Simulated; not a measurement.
# The band structure of ScGa₃

ScGa₃ (space group Pm3̄m, No. 221), with a = 4.095 Å. These bands were taken from an LDA calculation by the program (a plane-wave cutoff of 420 eV and 8 × 8 × 8 k-points). Dots are the computed points. Zero is the Fermi level.

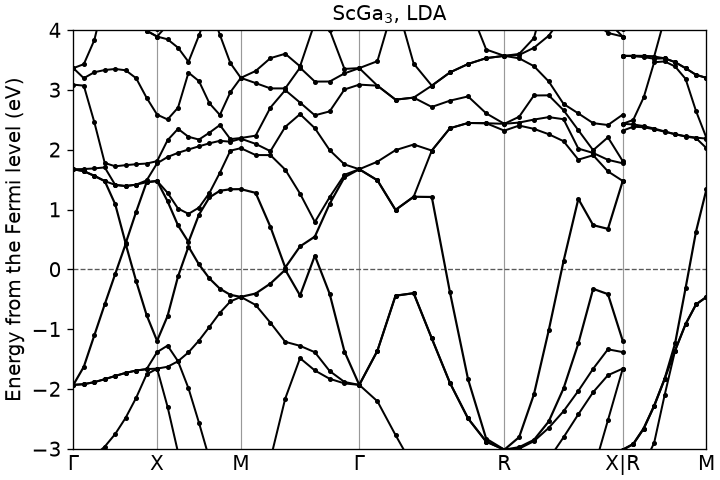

Two bands cross the Fermi level on these lines, so there is no gap. The lowest of them runs from −3.01 eV at R to 0.43 eV between X and Γ (about 37 % of the way from X). Another, higher up, runs from −3.01 eV at R to 1.68 eV at Γ.

The run (SCF, states at listed k-points, bands and DOS, LDA, ScGa3, 4 atoms, k-mesh 8×8×8, cutoff 420 eV, dense mesh 12×12×12) took 3.1 s on 4 threads of Intel Xeon 6975P-C (Granite Rapids), shared host.
